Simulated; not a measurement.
**Al2C: what a guessed cell relaxes into**

The task: take a trial cell of Al2C to zero force and stress.

Program: an electronic-structure code. Level of theory: DFT PBE, scalar-relativistic, plane waves, PAW. These are calculated values, not measurements.

## 1. The structure to begin with

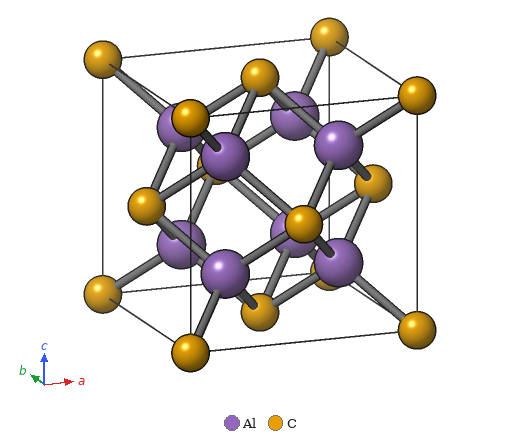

Start, viewed slightly off an axis; aluminium purple, carbon amber. Atoms on the faces are drawn again on the opposite ones. The cell drawn here is the conventional one.

Coordinates:

```
Al C
1.0
     0.00000    2.61255    2.61255
     2.61255    0.00000    2.61255
     2.61255    2.61255    0.00000
Al C
2 1
Direct
  0.25000 0.25000 0.25000
  0.75000 0.75000 0.75000
  0.00000 0.00000 0.00000
```

A structure generator made this guess: species swapped into a database cell of NbH2 (Fm-3m, No. 225), with C on the Nb sites and Al on the H sites. Its size is a rough estimate.

## 2. Probe: one point on a coarse mesh

Contents of input.yaml:

```yaml
crystal:
  lattice:
    - [0.0, 2.61255014, 2.61255014]
    - [2.61255014, 0.0, 2.61255014]
    - [2.61255014, 2.61255014, 0.0]
  atoms:
    - { symbol: Al, position: [0.25, 0.25, 0.25] }
    - { symbol: Al, position: [0.75, 0.75, 0.75] }
    - { symbol: C, position: [0.0, 0.0, 0.0] }
basis:
  ecutwfc: 420
kpoints:
  mp_grid: { grid: [6, 6, 6] }
hamiltonian:
  xc: pbe
scf:
  occupations: { method: gaussian, width: 0.1 }
  lower_state_search: "off"
output:
  forces: true
  stress: true
  eigenvalues: true
```

Started as:

```console
$ dft run input.yaml --threads 1 --pin off --max-ram 2560MiB --backend cpu --events-out ev --progress --plain --runs-dir out
```

What it wrote (excerpt; [...] marks lines left out):

```text
[...]
SCF converged after 6 iterations
Free energy (F): -1323.106042 eV
[...]
E sigma→0 (E₀):  -1323.099438 eV
Entropy (-TS):   -0.013207 eV (-4.402 meV/atom)
Fermi energy:    10.297955 eV
[...]
--- Forces (eV/Å), atoms counted from 1 ---
  atom   1  Al    -0.00000000    -0.00000000    -0.00000000
  atom   2  Al    -0.00000000    -0.00000000    -0.00000000
  atom   3  C     -0.00000000     0.00000000     0.00000000
[...]
--- Stress (GPa, compression-positive) ---
        8.865927       0.000000       0.000000
        0.000000       8.865927       0.000000
        0.000000       0.000000       8.865927
  P = ⅓ Tr σ = 8.8659 GPa (88.659 kbar)
--- Band table (eV; the first three rows and the last of 16) ---
  k-point 0: bands = ["-5.0409", "6.8405", "6.8405", "6.8405", "8.4826", "11.6083", "11.6083", "11.6083", "16.4104"]
[...]
```

Wall time 1.4 s (1 thread of Intel Xeon at 2.70GHz, shared host); peak memory 0.28 GiB.

From the probe: pressure 8.9 GPa, largest force 0.00 eV/Å, gap on this mesh none (metal). A guess like this is first relaxed loosely on the coarse mesh.

## 3. Spin check on a coarse mesh

Edit input.yaml of step 2 so:

```diff
@@ -8,3 +8,3 @@
     - { symbol: Al, position: [0.75, 0.75, 0.75] }
-    - { symbol: C, position: [0.0, 0.0, 0.0] }
+    - { symbol: C, position: [0.0, 0.0, 0.0], spin: 1.0 }
 basis:
@@ -22 +22,4 @@
   eigenvalues: true
+  populations: true
+magnetization:
+  spin_polarized: true
```

Started as:

```console
$ dft run input.yaml --threads 1 --pin off --max-ram 2560MiB --backend cpu --events-out ev --progress --plain --runs-dir out
```

What it wrote (excerpt; [...] marks lines left out):

```text
[...]
SCF converged after 17 iterations
Magnetization: 0.0000 μB (5.0000 up, 5.0000 down)
Absolute magnetization: 0.0000 μB (∫|ρ↑−ρ↓|, with the PAW one-centre terms)
Spin contamination: 0.0000 ħ² per cell (⟨S²⟩ above its minimum at these occupations)
Per-site moments (μB) at R_I (Å): [(1.0554672246061015e-7, 0.9332956008339943), (1.0554672243842834e-7, 0.9332956008339942), (-3.0610309290836713e-8, 0.9332956008339942)]
Free energy (F): -1323.106042 eV
[...]
E sigma→0 (E₀):  -1323.099438 eV
Entropy (-TS):   -0.013207 eV (-4.402 meV/atom)
Fermi energy:    10.297955 eV
[...]
--- Forces (eV/Å), atoms counted from 1 ---
  atom   1  Al     0.00000000     0.00000000     0.00000000
  atom   2  Al    -0.00000000    -0.00000000     0.00000000
  atom   3  C     -0.00000000     0.00000000    -0.00000000
[...]
--- Stress (GPa, compression-positive) ---
        8.865927      -0.000000      -0.000000
       -0.000000       8.865927      -0.000000
       -0.000000      -0.000000       8.865927
  P = ⅓ Tr σ = 8.8659 GPa (88.659 kbar)
--- Band table (eV; the first three rows and the last of 32) ---
  k-point 0 ↑: bands = ["-5.0409", "6.8405", "6.8405", "6.8405", "8.4826", "11.6083", "11.6083", "11.6083", "16.4104", "16.4104"]
[...]
--- Löwdin populations: 3 sites ---
  site symbol       q [e]    m [muB]
     0     Al      2.4241     0.0000
     1     Al      2.4241     0.0000
     2      C      4.9514    -0.0000
  spilling = 0.020046 (of n_electrons = 10.000000)
```

Wall time 2.6 s (1 thread of Intel Xeon at 2.70GHz, shared host); peak memory 0.29 GiB.

Site by site:

```
atom  Löwdin electrons
 Al1              2.42
 Al2              2.42
  C3              4.95
```

The Löwdin counts miss 0.20 of the 10 electrons, which the atomic orbitals do not span, so they are no charges.

The same cell is solved with trial moments on C. The largest site moment that stays is 0.00 μB and the cell's total 0.00 μB. The workflow keeps spin only above 0.25 μB on a site, so the next run goes without spin.

## 4. Coarse relaxation

Edit input.yaml of step 3 so:

```diff
@@ -8,3 +8,3 @@
     - { symbol: Al, position: [0.75, 0.75, 0.75] }
-    - { symbol: C, position: [0.0, 0.0, 0.0], spin: 1.0 }
+    - { symbol: C, position: [0.0, 0.0, 0.0] }
 basis:
@@ -22,4 +22,6 @@
   eigenvalues: true
-  populations: true
-magnetization:
-  spin_polarized: true
+relax:
+  adjacent_minimum: "off"
+  f_tol: 0.04
+  max_steps: 70
+  cell: { stress_tol: 0.4 }
```

Started as:

```console
$ dft run input.yaml --threads 1 --pin off --max-ram 2560MiB --backend cpu --events-out ev --progress --plain --runs-dir out
```

What it wrote:

```text
Warning: RAYON_NUM_THREADS=1 ignored (pool sized by the plan → 1); use --threads N
Engine: dft, x86_64-unknown-linux-gnu
Pseudopotentials: kind: paw
Pseudopotential: Al, paw, valence charge 3, recommended cutoff 420 eV (normal), Al.paw
Pseudopotential: C, paw, valence charge 4, recommended cutoff 420 eV (normal), C.paw
Functional definition: PBE
  parameter kappa = 0.804
  parameter beta = 0.06672455060314922
  exchange = pbe_x(kappa = kappa, mu = beta*pi^2/3)
  correlation = pbe_c(beta = beta)
Crystal: 3 atoms, lattice volume = 35.663 Å³
Basis set: ecut = 420 eV, 725 PW (Γ), exchange–correlation on 50×50×50 points (8 copies of the dense FFT grid, shifted against one another)
Bands: 9, of which v1, the nominal top of the filled ones, is band 5 counted from 1 (4 counted from 0)
Symmetry: 48 space group operations
Space group: Fm-3m (ITA 225), of the structure as read, at distance tolerance 3.3e-5 Å
k-points: 16 of 216
Non-local potential: Al, projectors of the file, l = 0: 2, l = 1: 2, l = 2: 1
Non-local potential: C, projectors of the file, l = 0: 2, l = 1: 2, l = 2: 1
PAW form: soft (Blöchl's): semilocal exchange-correlation on the pseudo side does not see the compensation charge
PAW one-centre angular grid: Al, 110 points (default); XC on 64 Gauss nodes
PAW one-centre angular grid: C, 110 points (default); XC on 64 Gauss nodes
Initial density: superposition of atomic densities (neutral atoms: chi_scale 0, normalization atom), corrected by the library's trained network
Initial wavefunctions: pseudopotential atomic-orbital guess
Functional: x = pbe(κ = 0.804, μ = 0.2195149727645171), c = pbe(β = 0.06672455060314922)
SCF iter   1: F=—  HF=-1323.108449 eV  |F-HF|=—  |Δ(HF+E_count)|=         —  Δρ=4.77e-3  dr2=1.36e-2  ethr=1.77e-3  ⟨swp⟩=5.2  Hψ=997  notcnv=0
preconditioner: auto → none  [insulator: Δε(μ)=0.099 eV  Ē_g=9.639 eV  σ=0.100 eV  W_gap=0.51  n_scr=8 (ndim 8)  ℏωp=19.7 eV  f_vac=0.000  D(μ)=2.57/eV (n_scr^D=26)  ε∞_Penn≈5.2]
SCF iter   2: F=—  HF=-1323.105984 eV  |F-HF|=—  |Δ(HF+E_count)|=   2.47e-3  Δρ=1.62e-3  dr2=1.24e-3  ethr=1.36e-4  ⟨swp⟩=1.0  Hψ=272  notcnv=0
SCF iter   3: F=—  HF=-1323.105972 eV  |F-HF|=—  |Δ(HF+E_count)|=   1.14e-5  Δρ=3.38e-4  dr2=2.90e-5  ethr=1.24e-5  ⟨swp⟩=1.7  Hψ=183  notcnv=0
SCF iter   4: F=—  HF=-1323.106042 eV  |F-HF|=—  |Δ(HF+E_count)|=   6.92e-5  Δρ=1.69e-5  dr2=4.87e-8  ethr=2.90e-7  ⟨swp⟩=2.1  Hψ=196  notcnv=0
iter 5 did not close the SCF: its close was put off for the readings that it lacked (scf_convergence_deferred on its scf_iter line)
SCF iter   5: F=-1323.106042 eV  HF=-1323.106042 eV  |F-HF|=3.37e-10  |Δ(HF+E_count)|=   1.60e-8  Δρ=1.57e-6  dr2=8.59e-10  ethr=4.87e-10  ⟨swp⟩=2.5  Hψ=227  notcnv=0
SCF iter   6: F=-1323.106042 eV  HF=-1323.106042 eV  |F-HF|=4.55e-12  |Δ(HF+E_count)|=  1.93e-11  Δρ=1.73e-7  dr2=4.62e-12  ethr=8.59e-12  ⟨swp⟩=1.1  Hψ=424  notcnv=0
SCF 1 converged in 6 iterations: F = -1323.106042 eV  dr2 = 4.62e-12
relax step   1: F+E_penalty+E_count = -1323.10604166 eV  Δ(F+E_penalty+E_count) = +0.000e0 eV  max|allowed force component| = 6.168e-17 eV/Å  Δτ_max = 0.0000 Å  P = +8.866 GPa  Ω = 35.663 Å³  (6 SCF iters, dr2 threshold 1.00e-7 eV, accepted)
Crystal: 3 atoms, lattice volume = 37.104 Å³
Initial density: handed on by an earlier stage of this run
Initial wavefunctions: those handed on with the density
iter 1 solved again at ethr=9.27e-5 eV; its pass at ethr=3.10e-3 eV (dr2=9.27e-3 eV) is discarded
SCF iter   1: F=—  HF=-1323.172634 eV  |F-HF|=—  |Δ(HF+E_count)|=         —  Δρ=4.07e-3  dr2=9.34e-3  ethr=9.27e-5  ⟨swp⟩=1.0  Hψ=1167  notcnv=0
preconditioner: auto → none  [insulator: Δε(μ)=0.174 eV  Ē_g=9.353 eV  σ=0.100 eV  W_gap=0.72  n_scr=8 (ndim 8)  ℏωp=19.3 eV  f_vac=0.000  D(μ)=2.17/eV (n_scr^D=14)  ε∞_Penn≈5.2]
SCF iter   2: F=—  HF=-1323.170162 eV  |F-HF|=—  |Δ(HF+E_count)|=   2.47e-3  Δρ=1.34e-3  dr2=9.87e-4  ethr=9.27e-5  ⟨swp⟩=1.5  Hψ=168  notcnv=0
SCF iter   3: F=—  HF=-1323.169829 eV  |F-HF|=—  |Δ(HF+E_count)|=   3.33e-4  Δρ=1.52e-4  dr2=5.24e-6  ethr=9.87e-6  ⟨swp⟩=1.9  Hψ=203  notcnv=0
SCF iter   4: F=—  HF=-1323.169875 eV  |F-HF|=—  |Δ(HF+E_count)|=   4.60e-5  Δρ=1.49e-5  dr2=3.43e-8  ethr=5.24e-8  ⟨swp⟩=2.1  Hψ=220  notcnv=0
iter 5 did not close the SCF: its close was put off for the readings that it lacked (scf_convergence_deferred on its scf_iter line)
SCF iter   5: F=-1323.169875 eV  HF=-1323.169875 eV  |F-HF|=5.68e-12  |Δ(HF+E_count)|=   1.86e-8  Δρ=1.14e-6  dr2=2.49e-10  ethr=3.43e-10  ⟨swp⟩=2.4  Hψ=221  notcnv=0
SCF iter   6: F=-1323.169875 eV  HF=-1323.169875 eV  |F-HF|=2.27e-13  |Δ(HF+E_count)|=  9.87e-11  Δρ=4.70e-8  dr2=9.61e-13  ethr=2.49e-12  ⟨swp⟩=1.0  Hψ=430  notcnv=0
SCF 2 converged in 6 iterations: F = -1323.169875 eV  dr2 = 9.61e-13
relax step   2: F+E_penalty+E_count = -1323.16987497 eV  Δ(F+E_penalty+E_count) = -6.383e-2 eV  max|allowed force component| = 9.869e-17 eV/Å  Δτ_max = 0.0000 Å  P = +5.657 GPa  Ω = 37.104 Å³  energy of the carried Pulay correction = -1.371e-3 eV  (6 SCF iters, dr2 threshold 3.00e-7 eV, accepted)
Crystal: 3 atoms, lattice volume = 39.946 Å³
Basis set: ecut = 420 eV, 749 PW (Γ), exchange–correlation on 50×50×50 points (8 copies of the dense FFT grid, shifted against one another)
iter 1 solved again at ethr=4.13e-4 eV; its pass at ethr=3.10e-3 eV (dr2=4.13e-2 eV) is discarded
SCF iter   1: F=—  HF=-1323.216150 eV  |F-HF|=—  |Δ(HF+E_count)|=         —  Δρ=8.06e-3  dr2=4.16e-2  ethr=4.13e-4  ⟨swp⟩=1.0  Hψ=1165  notcnv=0
preconditioner: auto → none  [metal: Δε(μ)=0.054 eV  Ē_g=8.930 eV  σ=0.100 eV  W_gap=0.29  n_scr=8 (ndim 8)  ℏωp=18.6 eV  f_vac=0.000  D(μ)=1.54/eV (n_scr^D=14)]
SCF iter   2: F=—  HF=-1323.205846 eV  |F-HF|=—  |Δ(HF+E_count)|=   1.03e-2  Δρ=2.20e-3  dr2=3.19e-3  ethr=4.13e-4  ⟨swp⟩=1.7  Hψ=176  notcnv=0
SCF iter   3: F=—  HF=-1323.204793 eV  |F-HF|=—  |Δ(HF+E_count)|=   1.05e-3  Δρ=2.61e-4  dr2=1.70e-5  ethr=3.19e-5  ⟨swp⟩=2.0  Hψ=202  notcnv=0
SCF iter   4: F=—  HF=-1323.204799 eV  |F-HF|=—  |Δ(HF+E_count)|=   6.48e-6  Δρ=1.43e-5  dr2=3.31e-8  ethr=1.70e-7  ⟨swp⟩=2.2  Hψ=224  notcnv=0
iter 5 did not close the SCF: its close was put off for the readings that it lacked (scf_convergence_deferred on its scf_iter line)
SCF iter   5: F=-1323.204799 eV  HF=-1323.204799 eV  |F-HF|=1.31e-10  |Δ(HF+E_count)|=   3.71e-8  Δρ=1.63e-6  dr2=5.94e-10  ethr=3.31e-10  ⟨swp⟩=2.6  Hψ=228  notcnv=0
SCF iter   6: F=-1323.204799 eV  HF=-1323.204799 eV  |F-HF|=9.09e-13  |Δ(HF+E_count)|=  2.80e-10  Δρ=6.90e-8  dr2=9.46e-13  ethr=5.94e-12  ⟨swp⟩=1.0  Hψ=422  notcnv=0
SCF 3 converged in 6 iterations: F = -1323.204799 eV  dr2 = 9.46e-13
relax step   3: F+E_penalty+E_count = -1323.20479945 eV  Δ(F+E_penalty+E_count) = -3.492e-2 eV  max|allowed force component| = 9.252e-17 eV/Å  Δτ_max = 0.0000 Å  P = -1.301 GPa  Ω = 39.946 Å³  energy of the carried Pulay correction = -3.924e-3 eV  (6 SCF iters, dr2 threshold 3.00e-7 eV, accepted)
Crystal: 3 atoms, lattice volume = 39.382 Å³
iter 1 solved again at ethr=1.44e-5 eV; its pass at ethr=3.10e-3 eV (dr2=1.44e-3 eV) is discarded
SCF iter   1: F=—  HF=-1323.208049 eV  |F-HF|=—  |Δ(HF+E_count)|=         —  Δρ=1.55e-3  dr2=1.50e-3  ethr=1.44e-5  ⟨swp⟩=1.0  Hψ=1058  notcnv=0
preconditioner: auto → none  [metal: Δε(μ)=0.055 eV  Ē_g=8.992 eV  σ=0.100 eV  W_gap=0.29  n_scr=8 (ndim 8)  ℏωp=18.7 eV  f_vac=0.000  D(μ)=1.61/eV (n_scr^D=14)]
SCF iter   2: F=—  HF=-1323.207680 eV  |F-HF|=—  |Δ(HF+E_count)|=   3.69e-4  Δρ=4.38e-4  dr2=1.24e-4  ethr=1.44e-5  ⟨swp⟩=1.6  Hψ=174  notcnv=0
SCF iter   3: F=—  HF=-1323.207668 eV  |F-HF|=—  |Δ(HF+E_count)|=   1.18e-5  Δρ=4.81e-5  dr2=5.29e-7  ethr=1.24e-6  ⟨swp⟩=2.1  Hψ=204  notcnv=0
iter 4 did not close the SCF: its close was put off for the readings that it lacked (scf_convergence_deferred on its scf_iter line)
SCF iter   4: F=-1323.207668 eV  HF=-1323.207668 eV  |F-HF|=7.52e-10  |Δ(HF+E_count)|=   2.63e-7  Δρ=2.37e-6  dr2=1.17e-9  ethr=5.29e-9  ⟨swp⟩=2.2  Hψ=223  notcnv=0
iter 5 did not close the SCF: its close was put off for the readings that it lacked (scf_convergence_deferred on its scf_iter line)
SCF iter   5: F=-1323.207668 eV  HF=-1323.207668 eV  |F-HF|=2.05e-12  |Δ(HF+E_count)|=   1.01e-9  Δρ=4.31e-7  dr2=5.15e-11  ethr=1.17e-11  ⟨swp⟩=2.3  Hψ=221  notcnv=0
SCF iter   6: F=-1323.207668 eV  HF=-1323.207668 eV  |F-HF|=2.27e-13  |Δ(HF+E_count)|=  1.71e-11  Δρ=2.83e-8  dr2=1.45e-13  ethr=1.00e-12  ⟨swp⟩=1.0  Hψ=376  notcnv=0
SCF 4 converged in 6 iterations: F = -1323.207668 eV  dr2 = 1.45e-13
relax step   4: F+E_penalty+E_count = -1323.20766792 eV  Δ(F+E_penalty+E_count) = -2.868e-3 eV  max|allowed force component| = 1.187e-16 eV/Å  Δτ_max = 0.0000 Å  P = -0.037 GPa  Ω = 39.382 Å³  energy of the carried Pulay correction = -3.433e-3 eV  (6 SCF iters, dr2 threshold 3.00e-7 eV, accepted)
Basis set: ecut = 420 eV, 749 PW (Γ), exchange–correlation on 54×54×54 points (8 copies of the dense FFT grid, shifted against one another)
Initial wavefunctions: pseudopotential atomic-orbital guess (no wavefunctions were taken with the density)
iter 1 solved again at ethr=1.50e-7 eV; its pass at ethr=3.10e-3 eV (dr2=1.50e-5 eV) is discarded
SCF iter   1: F=—  HF=-1323.213199 eV  |F-HF|=—  |Δ(HF+E_count)|=         —  Δρ=3.14e-4  dr2=7.76e-6  ethr=1.50e-7  ⟨swp⟩=3.2  Hψ=1401  notcnv=0
preconditioner: auto → none  [metal: Δε(μ)=0.044 eV  Ē_g=8.987 eV  σ=0.100 eV  W_gap=0.24  n_scr=8 (ndim 8)  ℏωp=18.7 eV  f_vac=0.000  D(μ)=1.63/eV (n_scr^D=14)]
SCF iter   2: F=—  HF=-1323.213213 eV  |F-HF|=—  |Δ(HF+E_count)|=   1.36e-5  Δρ=1.53e-4  dr2=1.23e-6  ethr=7.76e-8  ⟨swp⟩=2.0  Hψ=222  notcnv=0
SCF iter   3: F=—  HF=-1323.213219 eV  |F-HF|=—  |Δ(HF+E_count)|=   6.03e-6  Δρ=2.10e-5  dr2=2.19e-8  ethr=1.23e-8  ⟨swp⟩=2.0  Hψ=217  notcnv=0
iter 4 did not close the SCF: its close was put off for the readings that it lacked (scf_convergence_deferred on its scf_iter line)
SCF iter   4: F=-1323.213219 eV  HF=-1323.213219 eV  |F-HF|=1.33e-10  |Δ(HF+E_count)|=   1.06e-7  Δρ=1.06e-6  dr2=1.29e-10  ethr=2.19e-10  ⟨swp⟩=2.0  Hψ=223  notcnv=0
iter 5 did not close the SCF: its close was put off for the readings that it lacked (scf_convergence_deferred on its scf_iter line)
SCF iter   5: F=-1323.213219 eV  HF=-1323.213219 eV  |F-HF|=2.27e-13  |Δ(HF+E_count)|=  1.37e-10  Δρ=3.98e-8  dr2=3.10e-13  ethr=1.29e-12  ⟨swp⟩=2.1  Hψ=227  notcnv=0
SCF iter   6: F=-1323.213219 eV  HF=-1323.213219 eV  |F-HF|=4.55e-13  |Δ(HF+E_count)|=    0.00e0  Δρ=6.68e-9  dr2=9.46e-15  ethr=1.00e-12  ⟨swp⟩=1.0  Hψ=352  notcnv=0
SCF 5 converged in 6 iterations: F = -1323.213219 eV  dr2 = 9.46e-15
relax step   5: F+E_penalty+E_count = -1323.21321919 eV  Δ(F+E_penalty+E_count) = -5.551e-3 eV  max|allowed force component| = 1.712e-16 eV/Å  Δτ_max = 0.0000 Å  P = +0.158 GPa  Ω = 39.382 Å³  stress off target by 1.58e-1 GPa  SCF on the basis re-selected at this cell (its energy is not comparable with the rows above)  (6 SCF iters)
basis re-selected at this cell: Δ(F+E_penalty+E_count) = -5.551e-3 eV, ΔP = +0.195 GPa vs the last step (what re-selecting the basis moved, of the pressure what is left beyond the Pulay correction that the steps carried, after the strain that the cell walked since its last selection, with what the two solves' SCF thresholds leave and, on support functions, any second-order correction that the steps lacked; it is no measure of the basis error at this ecutwfc). The dense FFT grid was sized anew with the basis: this SCF ran on 27×27×27 points, the steps before it on 25×25×25, so part of this shift can come from that change (see relax.cell in the input reference). This SCF's stress stands 1.58e-1 GPa from its target on what of the cell is left free (relax.cell.stress_tol is 4.00e-1 GPa) and its largest allowed force component is 1.71e-16 eV/Å (relax.f_tol is 4.00e-2 eV/Å): within both
SCF converged after 6 iterations
Free energy (F): -1323.213219 eV
Harris-Foulkes:  -1323.213219 eV  (|F-HF|=4.55e-13)
Internal energy: -1323.205065 eV  (E = F + TS)
E sigma→0 (E₀):  -1323.209142 eV
Entropy (-TS):   -0.008154 eV (-2.718 meV/atom)
Fermi energy:    9.108462 eV
--- Per-component energies (eV) ---
  E_band       = 28.403201
  E_kinetic    = 129.223613
  E_local      = -91.786637  (includes V_loc(G=0)·N_el)
  E_nonlocal   = 48.393203
  E_hartree    = 35.845552
  E_xc         = -127.048712
  E_vxc        = -116.838157  (∫ρ·V_xc dr)
  E_paw        = -1032.552780  (= ΣΔE_a)
  E_vpaw       = -12.279925  (= ΣTr[D̂ρ^β])
  E_aug_tail   = 0.000000  (compensation charges beyond the density's cutoff)
  E_ewald      = -285.279305
  E_smearing   = -0.008154  (= −TS)
  E_closure    = -0.000000  (closes the sum)
  Σ components = -1323.213219   (vs F -1323.213219, Δ=0.00e0)
--- Forces (eV/Å), atoms counted from 1 ---
  atom   1  Al     0.00000000     0.00000000    -0.00000000
  atom   2  Al    -0.00000000     0.00000000     0.00000000
  atom   3  C     -0.00000000     0.00000000    -0.00000000
  max |Σ_I F_I| component: 8.79e-17 eV/Å
--- Stress (GPa, compression-positive) ---
        0.157841       0.000000      -0.000000
       -0.000000       0.157841       0.000000
       -0.000000      -0.000000       0.157841
  P = ⅓ Tr σ = 0.1578 GPa (1.578 kbar)
--- Band table (eV; the first three rows and the last of 16) ---
  k-point 0: bands = ["-5.3854", "6.0427", "6.0427", "6.0427", "6.8664", "10.2926", "10.2926", "10.2926", "14.9725"]
  k-point 1: bands = ["-5.0603", "3.8557", "5.7854", "5.7854", "7.8792", "10.5667", "10.7307", "10.7307", "13.6248"]
  k-point 2: bands = ["-4.1909", "1.3798", "5.4038", "5.4038", "7.5804", "10.6000", "10.6000", "11.9297", "14.2911"]
  k-point 15: bands = ["-2.7533", "1.0610", "2.4634", "3.0592", "8.4188", "9.3802", "12.1776", "12.7282", "14.7988"]
--- Relaxed structure (4 steps of the walk, 4 accepted, 1 SCFs on fresh bases) ---
  F+E_penalty+E_count = -1323.21321919 eV   max|allowed force component| = 1.712e-16 eV/Å   (the final SCF, on the basis selected at the relaxed cell)
  cell:  # Å, volume = 39.3818 Å³
    - [-2.4967322961188387e-33, 2.7003619430064845, 2.7003619430064845]
    - [2.7003619430064845, -4.280112507632295e-33, 2.7003619430064845]
    - [2.7003619430064845, 2.7003619430064845, -4.7896497109218544e-33]
  atoms:
    - { symbol: Al, position: [0.25, 0.25, 0.25] }
    - { symbol: Al, position: [0.75, 0.75, 0.75] }
    - { symbol: C, position: [-9.758728061962153e-35, 7.506221650283018e-35, 1.5735549052042587e-34] }
```

Run time: 4.8 s. Hardware: 1 thread of Intel Xeon at 2.70GHz, shared host; peak memory 0.3 GiB.

Relaxation path:

| step | energy from step 1 (eV/cell) | largest force component (eV/Å) | pressure (GPa) | volume (Å³) |
| --- | --- | --- | --- | --- |
| 1 | 0.0000 | 0.0000 | 8.87 | 35.66 |
| 2 | -0.0638 | 0.0000 | 5.66 | 37.10 |
| 3 | -0.0988 | 0.0000 | -1.30 | 39.95 |
| 4 | -0.1016 | 0.0000 | -0.04 | 39.38 |
| 5 | -0.1072 | 0.0000 | 0.16 | 39.38 |

Step 1 is the start. Step 5 repeats the geometry before it on a plane-wave basis chosen anew for that cell, so its energy need not be comparable with the rows above.

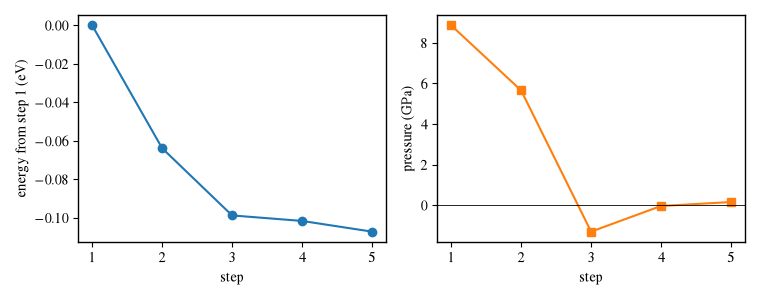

Energy and pressure along the relaxation.

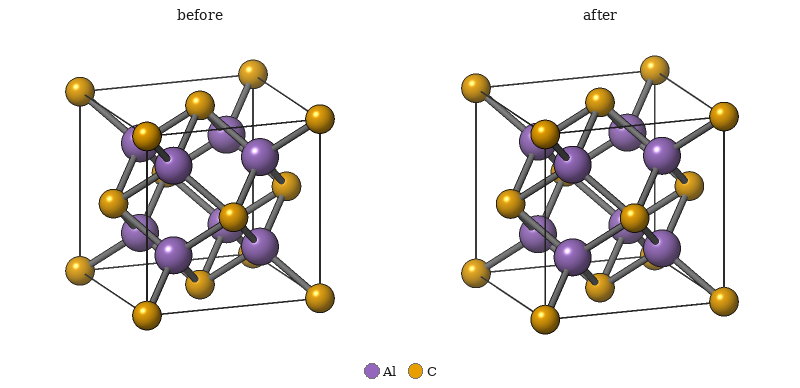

The structure before (left) and after (right) the relaxation, drawn at the same scale.

Lengths and angles in the start's conventional setting:

|  | before | after | change |
| --- | --- | --- | --- |
| a (Å) | 5.225 | 5.401 | +3.4 % |
| b (Å) | 5.225 | 5.401 | +3.4 % |
| c (Å) | 5.225 | 5.401 | +3.4 % |
| volume (Å³/atom) | 11.89 | 13.13 | +10.4 % |
| shortest distance (Å) | 2.263 | 2.339 | +3.4 % |
| space group (0.01 Å) | Fm-3m | Fm-3m | same |

The run keeps the 48 symmetry operations of the start, so it could not have lowered the symmetry.

(Part 1 of 2 ends here.)
